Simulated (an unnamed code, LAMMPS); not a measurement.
## Zn39S26Se13 with crystalline order left by the classical run (78 atoms): a reference run and its variants

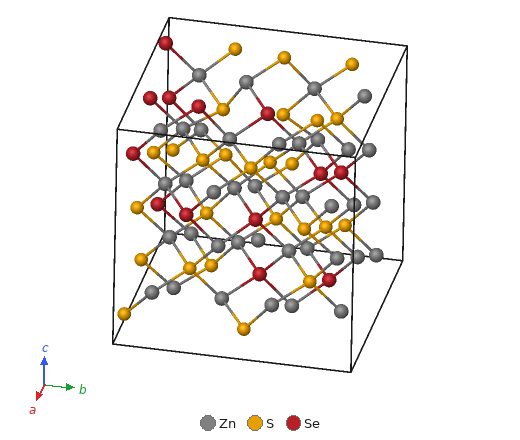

The cell (zinc grey, sulfur orange, selenium red). Bonds to atoms that aren't drawn are left out.

Density of this cell: 4.46 g/cm³. The cell holds 78 atoms: 39 Zn, 26 S and 13 Se. Cell: a = 11.800 Å, b = 11.800 Å, c = 11.800 Å, α = 90.0°, β = 90.0°, γ = 90.0°. 78 atoms (39 Zn, 26 S, 13 Se) placed at random at 4.46 g/cm³, melted at 2500 K for 10 ps at fixed volume with the Stillinger-Weber II-VI potential (Zhou et al., Phys. Rev. B 88, 085309 (2013)). Quenched from 2500 K to 300 K at 10 K/ps and fixed volume, held 5 ps, then minimised at fixed cell.

Geometry: as in the input.

Reference run: Kohn-Sham DFT, PBE, PAW (set soft_2, large core), plane waves (unnamed code), cutoff 420 eV, Γ point, gaussian smearing of 0.05 eV.

```
r.m.s. force component                           : 0.2938 eV/Å
pressure                                         : 0.8981 GPa
spacing of highest filled and lowest empty level : 0.0338 eV
SCF cycles                                       : 20
time                                             : 29 s on 8 threads of Arm Neoverse V1, shared host
```

Variants, in no order:
A. k-mesh 2×2×2
B. support functions low
C. functional revPBE
D. JTH PAW set (1080 eV)

Q: Order the variants from the smallest to the largest r.m.s. change of the forces.

B, D, C, A.

| variant | Δ force, r.m.s. (meV/Å) | share of r.m.s. force (%) |
| --- | --- | --- |
| B. support functions low | 0.462 | 0.157 |
| D. JTH PAW set (1080 eV) | 2.62 | 0.892 |
| C. functional revPBE | 9.90 | 3.37 |
| A. k-mesh 2×2×2 | 37.9 | 12.9 |

[Logs are printed without paths, hosts, clocks, repeated set-up lines and the standing remarks that a program may print on its own settings, such as how far it seeks lower states.]

[Hosts, paths, dates, database ids (printed as entryN), source tags and the programs' standing remarks are cut or masked in the printed files.]
